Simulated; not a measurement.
# In2Au (Fm-3m): electron–phonon coupling and resistivity

Aim: how strongly do electrons couple to phonons in In2Au (Fm-3m), and what resistivity does that give?

Calculated with an electronic-structure code; DFT PBEsol, scalar-relativistic, plane waves, PAW; PAW set soft_1.

### Step 1. The starting structure

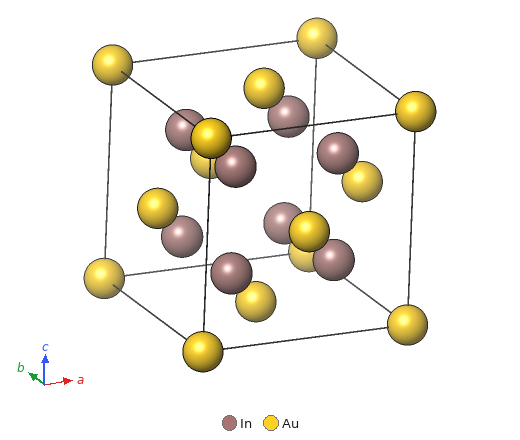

The cell as given, slightly off an axis (indium brown, gold yellow). This picture shows the conventional cell, with its axes. Some periodic images of atoms are drawn too.

### Step 2. Relaxation

The structure is brought to rest under this functional.

input.yaml

```yaml
crystal:
  lattice:
    - [0.0, 3.251, 3.251]
    - [3.251, 0.0, 3.251]
    - [3.251, 3.251, 0.0]
  atoms:
    - { symbol: In, position: [0.25, 0.25, 0.25] }
    - { symbol: In, position: [0.75, 0.75, 0.75] }
    - { symbol: Au, position: [0.0, 0.0, 0.0] }
kpoints:
  mp_grid: { grid: [8, 8, 8] }
hamiltonian:
  xc: pbesol
  pseudopotentials: { kind: paw, paw: { folder: soft_1 }, xc_functional: pbe }
scf:
  occupations: { method: gaussian, width: 0.1 }
output:
  forces: true
  stress: true
  eigenvalues: true
relax:
  adjacent_minimum: "off"
  f_tol: 0.005
  max_steps: 80
  cell: { stress_tol: 0.05 }
```

Run with:

```sh
$ dft run input.yaml --threads 16 --pin off --max-ram 92160MiB --backend cuda --events-out ev --progress --plain --runs-dir out --max-vram 78GiB
```

Numbers of over 12 decimals in the logs are rounded to 6 here.

The log of the run:

```text
Engine: dft, aarch64-unknown-linux-gnu
Pseudopotentials: kind: paw
Pseudopotential: In, paw, valence charge 13, recommended cutoff 420 eV (normal), soft_1/In.paw
Pseudopotential: Au, paw, valence charge 19, recommended cutoff 420 eV (normal), soft_1/Au.paw
Functional definition: PBEsol
  exchange = pbesol_x
  correlation = pbesol_c
[...]
Crystal: 3 atoms, lattice volume = 68.720 Å³
Basis set: ecut = 420 eV, 1363 PW (Γ), exchange–correlation on 64×64×64 points (8 copies of the dense FFT grid, shifted against one another)
Bands: 27, of which v1, the nominal top of the filled ones, is band 23 counted from 1 (22 counted from 0)
Symmetry: 48 space group operations
Space group: Fm-3m (ITA 225), of the structure as read, at distance tolerance 4.1e-5 Å
k-points: 29 of 512
Non-local potential: In, projectors of the file, l = 0: 2, l = 1: 2, l = 2: 2, l = 3: 1
Non-local potential: Au, projectors of the file, l = 0: 3, l = 1: 2, l = 2: 2, l = 3: 1
PAW form: soft (Blöchl's): semilocal exchange-correlation on the pseudo side does not see the compensation charge
PAW frozen core: In, regenerated for the run's functional, and the local potential with it (the file was generated under x = pbe(κ = 0.804, μ = 0.219515), c = pbe(β = 0.066725))
PAW frozen core: Au, regenerated for the run's functional, and the local potential with it (the file was generated under x = pbe(κ = 0.804, μ = 0.219515), c = pbe(β = 0.066725))
PAW one-centre angular grid: In, 590 points (default); XC on 64 Gauss nodes
PAW one-centre angular grid: Au, 590 points (default); XC on 64 Gauss nodes
Initial density: superposition of atomic densities (chi_scale 0.1, normalization cell, long waves kept (reshape's long-wave potential 0.00 eV rms))
Initial wavefunctions: pseudopotential atomic-orbital guess
[...]
Functional: x = pbesol(κ = 0.804, μ = 0.123457), c = pbesol(β = 0.046)
SCF iter   1: F=—  HF=-24065.696899 eV  |F-HF|=—  |Δ(HF+E_count)|=         —  Δρ=1.55e-1  dr2=2.68e1  ethr=3.10e-3  ⟨swp⟩=5.7  Hψ=3132  notcnv=0
preconditioner: auto → none  [insulator: Δε(μ)=0.104 eV  Ē_g=13.943 eV  σ=0.100 eV  W_gap=0.52  n_scr=14 (ndim 8)  ℏωp=27.2 eV  f_vac=0.017  D(μ)=1.00/eV (n_scr^D=0)  ε∞_Penn≈4.8]
SCF iter   2: F=—  HF=-24066.609778 eV  |F-HF|=—  |Δ(HF+E_count)|=   9.13e-1  Δρ=1.33e-1  dr2=1.88e1  ethr=3.10e-3  ⟨swp⟩=4.2  Hψ=3326  notcnv=0
[...]
SCF iter  10: F=-24060.546546 eV  HF=-24060.546546 eV  |F-HF|=2.63e-8  |Δ(HF+E_count)|=   8.72e-8  Δρ=4.76e-6  dr2=2.91e-8  ethr=2.22e-10  ⟨swp⟩=5.3  Hψ=4185  notcnv=0
SCF 1 converged in 10 iterations: F = -24060.546546 eV  dr2 = 2.91e-8
  greatest PAW one-centre occupation: 1.000 electrons in one spin orbital (limit 2), on the Au atom at site 2 (counted from 0), in its partial waves of l = 0
relax step   1: F+E_penalty+E_count = -24060.54654592 eV  Δ(F+E_penalty+E_count) = +0.000e0 eV  max|allowed force component| = 2.159e-17 eV/Å  Δτ_max = 0.0000 Å  P = +1.282 GPa  Ω = 68.720 Å³  (10 SCF iters, dr2 threshold 1.00e-7 eV, accepted)
[...]
Crystal: 3 atoms, lattice volume = 70.867 Å³
Basis set: ecut = 420 eV, 1411 PW (Γ), exchange–correlation on 64×64×64 points (8 copies of the dense FFT grid, shifted against one another)
[...]
iter 1 solved again at ethr=3.42e-5 eV; its pass at ethr=3.10e-3 eV (dr2=1.54e-2 eV) is discarded
SCF iter   1: F=—  HF=-24060.550926 eV  |F-HF|=—  |Δ(HF+E_count)|=         —  Δρ=3.64e-3  dr2=1.61e-2  ethr=3.42e-5  ⟨swp⟩=1.0  Hψ=3831  notcnv=0
preconditioner: auto → none  [insulator: Δε(μ)=0.145 eV  Ē_g=13.703 eV  σ=0.100 eV  W_gap=0.68  n_scr=14 (ndim 8)  ℏωp=26.8 eV  f_vac=0.046  D(μ)=0.47/eV (n_scr^D=0)  ε∞_Penn≈4.8]
SCF iter   2: F=—  HF=-24060.549776 eV  |F-HF|=—  |Δ(HF+E_count)|=   1.15e-3  Δρ=3.27e-3  dr2=1.02e-2  ethr=3.42e-5  ⟨swp⟩=2.0  Hψ=1429  notcnv=0
[...]
SCF iter   5: F=-24060.547385 eV  HF=-24060.547385 eV  |F-HF|=6.81e-8  |Δ(HF+E_count)|=   2.83e-7  Δρ=1.58e-5  dr2=1.12e-7  ethr=6.67e-10  ⟨swp⟩=6.2  Hψ=4151  notcnv=0
SCF 2 converged in 5 iterations: F = -24060.547385 eV  dr2 = 1.12e-7
relax step   2: F+E_penalty+E_count = -24060.54738525 eV  Δ(F+E_penalty+E_count) = -8.393e-4 eV  max|allowed force component| = 6.399e-17 eV/Å  Δτ_max = 0.0000 Å  P = -0.998 GPa  Ω = 70.867 Å³  energy of the carried Pulay correction = -3.950e-4 eV  (5 SCF iters, dr2 threshold 3.00e-7 eV, accepted)
[...]
Crystal: 3 atoms, lattice volume = 69.911 Å³
[...]
iter 1 solved again at ethr=6.94e-6 eV; its pass at ethr=3.10e-3 eV (dr2=3.12e-3 eV) is discarded
[...]
SCF iter   5: F=-24060.550765 eV  HF=-24060.550765 eV  |F-HF|=5.93e-9  |Δ(HF+E_count)|=   4.34e-8  Δρ=7.49e-6  dr2=1.91e-8  ethr=5.91e-10  ⟨swp⟩=2.1  Hψ=2863  notcnv=0
SCF 3 converged in 5 iterations: F = -24060.550765 eV  dr2 = 1.91e-8
relax step   3: F+E_penalty+E_count = -24060.55076500 eV  Δ(F+E_penalty+E_count) = -3.380e-3 eV  max|allowed force component| = 5.243e-17 eV/Å  Δτ_max = 0.0000 Å  P = -0.057 GPa  Ω = 69.911 Å³  energy of the carried Pulay correction = -2.216e-4 eV  (5 SCF iters, dr2 threshold 3.00e-7 eV, accepted)
[...]
relax step   4: F+E_penalty+E_count = -24060.55078494 eV  Δ(F+E_penalty+E_count) = -1.994e-5 eV  max|allowed force component| = 6.785e-17 eV/Å  Δτ_max = 0.0000 Å  P = +0.003 GPa  Ω = 69.854 Å³  energy of the carried Pulay correction = -2.112e-4 eV  (4 SCF iters, dr2 threshold 7.99e-9 eV, accepted)
[...]
iter 1 solved again at ethr=2.09e-8 eV; its pass at ethr=3.10e-3 eV (dr2=9.42e-6 eV) is discarded
SCF iter   1: F=—  HF=-24060.550634 eV  |F-HF|=—  |Δ(HF+E_count)|=         —  Δρ=2.64e-5  dr2=8.32e-8  ethr=2.09e-8  ⟨swp⟩=3.7  Hψ=5477  notcnv=0
[...]
SCF iter   2: F=—  HF=-24060.550992 eV  |F-HF|=—  |Δ(HF+E_count)|=   3.58e-4  Δρ=1.22e-5  dr2=1.97e-8  ethr=1.85e-10  ⟨swp⟩=2.0  Hψ=1415  notcnv=0
SCF iter   3: F=—  HF=-24060.550992 eV  |F-HF|=—  |Δ(HF+E_count)|=   5.38e-8  Δρ=3.75e-6  dr2=9.30e-9  ethr=4.38e-11  ⟨swp⟩=2.0  Hψ=1024  notcnv=0
SCF iter   4: F=—  HF=-24060.550992 eV  |F-HF|=—  |Δ(HF+E_count)|=  6.04e-10  Δρ=1.60e-6  dr2=2.00e-9  ethr=2.07e-11  ⟨swp⟩=2.0  Hψ=1402  notcnv=0
SCF iter   5: F=—  HF=-24060.550992 eV  |F-HF|=—  |Δ(HF+E_count)|=  4.73e-11  Δρ=4.02e-7  dr2=5.30e-11  ethr=4.44e-12  ⟨swp⟩=2.0  Hψ=959  notcnv=0
SCF iter   6: F=-24060.550992 eV  HF=-24060.550992 eV  |F-HF|=7.28e-12  |Δ(HF+E_count)|=  3.27e-11  Δρ=3.95e-8  dr2=3.15e-13  ethr=1.00e-12  ⟨swp⟩=5.3  Hψ=3433  notcnv=0
SCF 5 converged in 6 iterations: F = -24060.550992 eV  dr2 = 3.15e-13
relax step   5: F+E_penalty+E_count = -24060.55099198 eV  Δ(F+E_penalty+E_count) = -2.070e-4 eV  max|allowed force component| = 8.943e-17 eV/Å  Δτ_max = 0.0000 Å  P = +0.002 GPa  Ω = 69.854 Å³  stress off target by 1.73e-3 GPa  SCF on the basis re-selected at this cell (its energy is not comparable with the rows above)  (6 SCF iters)
basis re-selected at this cell: Δ(F+E_penalty+E_count) = -2.070e-4 eV, ΔP = -0.001 GPa vs the last step (what re-selecting the basis moved, of the pressure what is left beyond the Pulay correction that the steps carried, after the strain that the cell walked since its last selection, with what the two solves' SCF thresholds leave and, on support functions, any second-order correction that the steps lacked; it is no m [...]
SCF converged after 6 iterations
Free energy (F): -24060.550992 eV
Harris-Foulkes:  -24060.550992 eV  (|F-HF|=7.28e-12)
Internal energy: -24060.549167 eV  (E = F + TS)
E sigma→0 (E₀):  -24060.550080 eV
Entropy (-TS):   -0.001825 eV (-0.608 meV/atom)
Fermi energy:    12.502349 eV
--- Per-component energies (eV) ---
  E_band       = -364.685055
  E_kinetic    = 1014.807252
  E_local      = -4578.701840  (includes V_loc(G=0)·N_el)
  E_nonlocal   = 755.623331
  E_hartree    = 1917.511682
  E_xc         = -499.175258
  E_vxc        = -442.516055  (∫ρ·V_xc dr)
  E_paw        = -17863.731533  (= ΣΔE_a)
  E_vpaw       = -948.922974  (= ΣTr[D̂ρ^β])
  E_aug_tail   = 0.001850  (compensation charges beyond the density's cutoff)
  E_ewald      = -4807.665986
  E_core_change = 0.781334  (= ΣΔE_core)
  E_smearing   = -0.001825  (= −TS)
  E_closure    = 0.000000  (closes the sum)
  Σ components = -24060.550992   (vs F -24060.550992, Δ=0.00e0)
--- Forces (eV/Å), atoms counted from 1 ---
  atom   1  In    -0.00000000    -0.00000000     0.00000000
  atom   2  In     0.00000000     0.00000000     0.00000000
  atom   3  Au    -0.00000000     0.00000000     0.00000000
  max |Σ_I F_I| component: 4.39e-17 eV/Å
--- Stress (GPa, compression-positive) ---
        0.001730       0.000000       0.000000
        0.000000       0.001730      -0.000000
        0.000000       0.000000       0.001730
  P = ⅓ Tr σ = 0.0017 GPa (0.017 kbar)
--- Band table (eV; the first three rows and the last of 29) ---
  k-point 0: bands = [... 19 lower, 7.8512, 12.7695, 15.6167, 15.6167, 15.6167, 16.2694, 16.2694, 16.2694]
  k-point 1: bands = [... 19 lower, 7.8321, 12.3677, 14.0693, 14.9497, 14.9497, 16.3435, 16.7173, 16.7173]
  k-point 2: bands = [... 19 lower, 7.8035, 10.5578, 13.8630, 14.1696, 14.1696, 16.1295, 16.5904, 16.5904]
  k-point 28: bands = [... 19 lower, 8.0605, 8.6854, 8.6854, 10.4573, 16.1471, 16.1471, 17.5516, 18.2831]
--- Relaxed structure (4 steps of the walk, 4 accepted, 1 SCFs on fresh bases) ---
  F+E_penalty+E_count = -24060.55099198 eV   max|allowed force component| = 8.943e-17 eV/Å   (the final SCF, on the basis selected at the relaxed cell)
  cell:  # Å, volume = 69.8543 Å³
    - [0, 3.268795, 3.268795]
    - [3.268795, 0, 3.268795]
    - [3.268795, 3.268795, 0]
  atoms:
    - { symbol: In, position: [0.25, 0.25, 0.25] }
    - { symbol: In, position: [0.75, 0.75, 0.75] }
    - { symbol: Au, position: [0, 0, 0] }
```

Run time: 3.3 s. Hardware: 1 × NVIDIA GB200 with 16 threads of Arm Neoverse V2, shared host; peak memory 1.1 GiB; 6 s of CPU time.

Step by step:

```tsv
step	energy less that of the first step (eV)	largest force component (eV/Å)	pressure (GPa)	volume (Å³)
1	0.0000	0.0000	1.28	68.72
2	-0.0008	0.0000	-1.00	70.87
3	-0.0042	0.0000	-0.06	69.91
4	-0.0042	0.0000	0.00	69.85
5*	-0.0044	0.0000	0.00	69.85
```

Relaxation steps marked * repeat the geometry before them on a plane-wave basis chosen anew for their cell, so energy and pressure can jump there.

The run keeps the 48 symmetry operations that it works with, so distortions that break them were not tested.

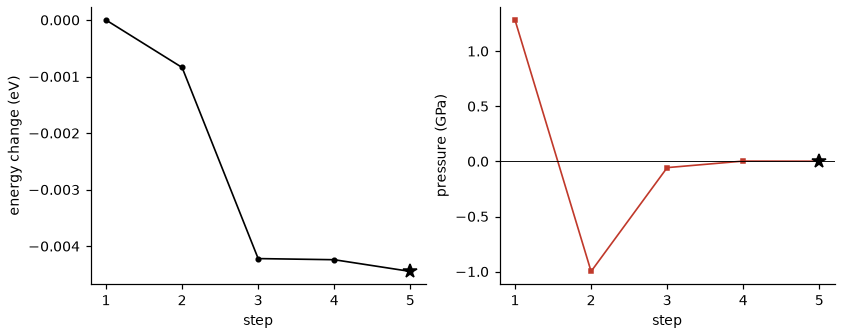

Energy and pressure along the relaxation. Stars mark steps on a basis chosen anew.

```tsv
conventional cell, symmetrised	before	after	change
a (Å)	6.502	6.538	+0.5 %
b (Å)	6.502	6.538	+0.5 %
c (Å)	6.502	6.538	+0.5 %
volume (Å³/atom)	22.91	23.28	+1.7 %
```

Final coordinates:

```
In Au
1.0
     0.00000    3.26879    3.26879
     3.26879    0.00000    3.26879
     3.26879    3.26879    0.00000
In Au
2 1
Cartesian
  1.6344 1.6344 1.6344
  4.9032 4.9032 4.9032
  0.0000 0.0000 0.0000
```

Numbers from this step:

```
pressure          : 0.001730 GPa
volume per atom   : 23.28 Å³/atom
metallic on mesh  : yes
gap on the k-mesh : 0 eV
```

The largest force is now zero by symmetry and the largest stress component 0.0017 GPa, small enough for phonons.

### Step 3. Electron–phonon run: q 2×2×2, k 6×6×6, scattering 8×8×8

Phonons, couplings and the Boltzmann equation in one run.

input.yaml

```yaml
crystal:
  lattice:
    - [0.0, 3.2687946475, 3.2687946475]
    - [3.2687946475, 0.0, 3.2687946475]
    - [3.2687946475, 3.2687946475, 0.0]
  atoms:
    - { symbol: In, position: [0.25, 0.25, 0.25] }
    - { symbol: In, position: [0.75, 0.75, 0.75] }
    - { symbol: Au, position: [0.0, 0.0, 0.0] }
kpoints:
  mp_grid: { grid: [6, 6, 6] }
hamiltonian:
  xc: pbesol
  pseudopotentials: { kind: paw, paw: { folder: soft_1 }, xc_functional: pbe }
scf:
  occupations: { method: methfessel_paxton, width: 0.2 }
output:
  eigenvalues: true
phonons:
  method: dfpt
  qmesh: [2, 2, 2]
  temperatures: { t_max: 1000, t_step: 50 }
  qpath:
    path:
      - [[0.0, 0.0, 0.0], [0.5, 0.0, 0.5], [0.625, 0.25, 0.625]]
      - [[0.375, 0.375, 0.75], [0.0, 0.0, 0.0], [0.5, 0.5, 0.5], [0.5, 0.25, 0.75], [0.5, 0.0, 0.5]]
    npoints: 6
  electrical_resistivity:
    mesh: [8, 8, 8]
    temperatures: [20.0, 50.0, 80.0, 100.0, 150.0, 200.0, 273.0, 300.0, 400.0, 500.0, 600.0, 800.0]
  superconductivity: { mesh: [8, 8, 8] }
```

The log of the run:

```text
[...]
Crystal: 3 atoms, lattice volume = 69.854 Å³
Basis set: ecut = 420 eV, 1363 PW (Γ), exchange–correlation on 64×64×64 points (8 copies of the dense FFT grid, shifted against one another)
Bands: 27, of which v1, the nominal top of the filled ones, is band 23 counted from 1 (22 counted from 0)
Symmetry: 48 space group operations
k-points: 16 of 216
[...]
SCF iter   1: F=—  HF=-24065.713438 eV  |F-HF|=—  |Δ(HF+E_count)|=         —  Δρ=1.54e-1  dr2=2.71e1  ethr=3.10e-3  ⟨swp⟩=5.5  Hψ=1717  notcnv=0
[...]
SCF iter   2: F=—  HF=-24061.221362 eV  |F-HF|=—  |Δ(HF+E_count)|=    4.49e0  S|Δr|=    0.00e0  Δρ=6.94e-2  dr2=2.12e0  ethr=3.10e-3  ⟨swp⟩=3.6  Hψ=1200  notcnv=0
[...]
SCF iter  10: F=-24060.554298 eV  HF=-24060.554298 eV  |F-HF|=7.28e-12  |Δ(HF+E_count)|=  6.55e-10  S|Δr|=    0.00e0  Δρ=8.97e-8  dr2=4.12e-12  ethr=1.00e-12  ⟨swp⟩=4.6  Hψ=2094  notcnv=0
SCF 1 converged in 10 iterations: F = -24060.554298 eV  dr2 = 4.12e-12
[...]
phonons: the bands overlap, so this run is a metal and interpolates without the dipole-dipole term. If the crystal is really an insulator or semiconductor, its LO-TO splitting is missing
[...]
NSCF: frozen V_eff on 16 k-points, pencils in batches of 32, up to order 108
[...]
NSCF: frozen V_eff on 16 k-points
[...]
DFPT response loops at q = (0, 0, 0) (fractional): preconditioner auto → Kerker (q_TF=auto, 2.535 Å⁻¹) (partly filled bands, converged f_vac=0.044); β = 1.00, the filter's whole step (`scf.mixing.beta` (0.50) is not read by the response loops under this deck's `scf.mixing.preconditioner`; to damp them name `kerker` or `kerker_dos`, under which they read `scf.mixing.beta`, and type it under 1.00, their step now; both keys bind the ground state too); Anderson in place of MSR1; while a model of the screening serves, it and β = 1 on shorter waves in the place of filter and β
[...]
SCF iter   1: F=—  HF=-24065.713438 eV  |F-HF|=—  |Δ(HF+E_count)|=         —  Δρ=1.54e-1  dr2=2.71e1  ethr=3.10e-3  ⟨swp⟩=5.5  Hψ=1717  notcnv=0
SCF iter   2: F=—  HF=-24061.221362 eV  |F-HF|=—  |Δ(HF+E_count)|=    4.49e0  S|Δr|=    0.00e0  Δρ=6.94e-2  dr2=2.12e0  ethr=3.10e-3  ⟨swp⟩=3.6  Hψ=1200  notcnv=0
[...]
SCF 2 converged in 10 iterations: F = -24060.554298 eV  dr2 = 4.12e-12
[...]
SCF converged after 10 iterations
[...]
mean free path at 50 K (of a tensor a third of its trace): 147 nm by what each carries, 123 by the Fermi surface alone
  Hall coefficient in a weak field at 50 K (a third of the trace): 1.747e-10 m³/C (how far it moves between the two finest meshes is not known); by each state's relaxation time: 1.624e-10 m³/C; by a constant relaxation time: 2.147e-11 m³/C
[...]
the resistivity times a path that all electrons share, by the Fermi surface of the deck's mesh alone (a third of the trace): 1.316e-15 Ω·m²
  not converged in the mesh (λ; λ_tr; the resistivity at 20 K by 14.11 %; the resistivity at 50 K by 30.11 %; the resistivity at 80 K by 37.73 %; the resistivity at 100 K by 39.94 %; the resistivity at 150 K by 42.49 %; the resistivity at 200 K by 43.98 %; the resistivity at 273 K by 46.28 %; the resistivity at 300 K by 46.94 %; the resistivity at 400 K by 50.29 %; the resistivity at 500 K by 52.46 %; the resistivity [...]
  vibrations of 8 cells: unjudged by the run; compare a larger repeat
  the changes of the potential over all sites missed a rigid shift's by 0.00 % (the site terms' by 0.00 %)
  at the force constants' own smearing the fine mesh and the k-points of their solves give squared frequencies that differ by 8.6 % of the larger at the most, at (0, 0, -0.5)
--- Superconductivity: potentials and phonons of a 2×2×2 supercell ---
           mesh         λ    ħω_log (meV)  μ* declared at (meV)
          8×8×8    0.4031           8.139               10.572
          4×4×4    0.3330           9.140               11.343
  λ by the species' shares of the modes' patterns: In 0.2411, Au 0.1620
  with the Fermi level up to 18.7 meV (the hardest mode) off, states and modes as they are: density of states 0.5272 to 0.5292 /eV of one spin and cell, λ 0.4019 to 0.4031
  transition temperature on the deck's mesh (K), isotropic and anisotropic, restricted to the Fermi surface (FSR) and over the full bandwidth (FBW), and the last with the density of states resolved in a narrower window:
        μ*   McMillan   Allen–Dynes      iso. FSR      iso. FBW    aniso. FSR    aniso. FBW  narrow window
      0.08      0.639         0.650         0.566         0.567         0.604         0.604          0.604
      0.10      0.414         0.421         0.355         0.355         0.387         0.387          0.387
      0.12      0.247         0.251         0.205         0.205         0.231         0.231          0.231
      0.13      0.183         0.186         0.150         0.150         0.173         0.173          0.173
      0.14      0.131         0.133         0.107         0.107         0.127         0.127          0.127
      0.16      0.060         0.060    none_found    none_found    none_found    none_found     none_found
      0.20      0.006         0.006    none_found    none_found    none_found    none_found     none_found
  none_found: no transition down to 0.1 K
  isotope coefficients −∂ln Tc/∂ln M under μ* = 0.13, the force constants as they are, of the isotropic transitions restricted to the Fermi surface and over the full bandwidth: In 0.050 and 0.051, Au 0.176 and 0.176
  gaps at the Fermi level over the full bandwidth under μ* = 0.1, 0.097 K: 0.037 to 0.086 meV
[...]
not converged in the mesh (λ, the transition temperature): between neighbouring meshes, the two finest first, λ moves by 17.39 % and the anisotropic transition temperature over the full bandwidth at μ* = 0.13 by (not known); converged means that the two finest part by at most 2.00 % and 5.00 %
  vibrations of 8 cells: unjudged by the run; compare a larger repeat
[...]
```

Wall time 12 s (1 × NVIDIA GB200 with 16 threads); peak memory 2.3 GiB; 72 s of CPU time.

Numbers from this step:

```yaml
zero_point_energy: 0.05320 eV/cell
share_of_imaginary_modes_in_the_plain_interpolation_between_solved_wavevectors: 0
highest_frequency_solved_or_plainly_interpolated: 150.9 cm⁻¹
debye_temperature_second_moment: 191 K
resistivity_at_300_k: 10.23 μΩ cm
coupling_constant_lambda: 0.4031
density_of_states_at_the_fermi_level: 0.5292 states/eV a spin and cell
log_mean_phonon_energy_omega_log: 8.139 meV
transport_coupling_constant_lambda_tr: 0.366, 0.366, 0.366 (xx, yy, zz)
drude_plasma_energy: 6.428, 6.428, 6.428 eV (xx, yy, zz)
resistivity_times_mean_free_path: 13.16, 13.16, 13.16 × 10⁻¹⁶ Ω m² (xx, yy, zz)
second_moment_phonon_energy_omega: 10.57 meV
```

Some points of the scattering mesh along the symmetry lines, up to three branches each (those of largest λ), at most 39 rows; the frequencies are those of the scattering step, which can differ from the solved and plainly interpolated ones; single rows converge slowly. Mode couplings:

```tsv
q1	q2	q3	branch	ħω (meV)	λ_q	half width (meV)
0.375	0	0.375	1	5.85	0.0959	0.00545
0.375	0	0.375	2	5.85	0.0959	0.00545
0.375	0	0.375	7	16.95	0.0739	0.0353
0.25	0.25	0.5	1	4.89	0.107	0.00426
0.25	0.25	0.5	5	12.33	0.0508	0.0128
0.25	0.25	0.5	6	14.44	0.0453	0.0157
0.125	0.125	0.125	1	1.99	0.218	0.00143
0.125	0.125	0.125	2	1.99	0.218	0.00143
0.125	0.125	0.125	3	4.19	0.145	0.00423
0.5	0.375	0.625	1	5.58	0.085	0.00441
0.5	0.375	0.625	2	6.46	0.043	0.00298
0.5	0.375	0.625	4	10.82	0.0389	0.00757
0.5	0	0.5	1	6.74	0.0265	0.002
0.5	0	0.5	6	11.16	0.0518	0.0107
0.5	0	0.5	7	17.25	0.0865	0.0428
```

By its own test the run is not converged in the mesh. λ = 0.403 and 10.2 μΩ cm at 300 K. The run's own test puts 47 % between its two finest meshes on the component of the resistivity at 300 K that moves most, so it is not converged. By the run's own test λ moves by 17 % between its two finest scattering meshes.

(Continued in part 2 of 2.)

[Logs are printed without paths, hosts, clocks, repeated set-up lines and the standing remarks that a program may print on its own settings, such as how far it seeks lower states.]

[Hosts, paths, dates, database ids (printed as entryN), source tags and the programs' standing remarks are cut or masked in the printed files.]
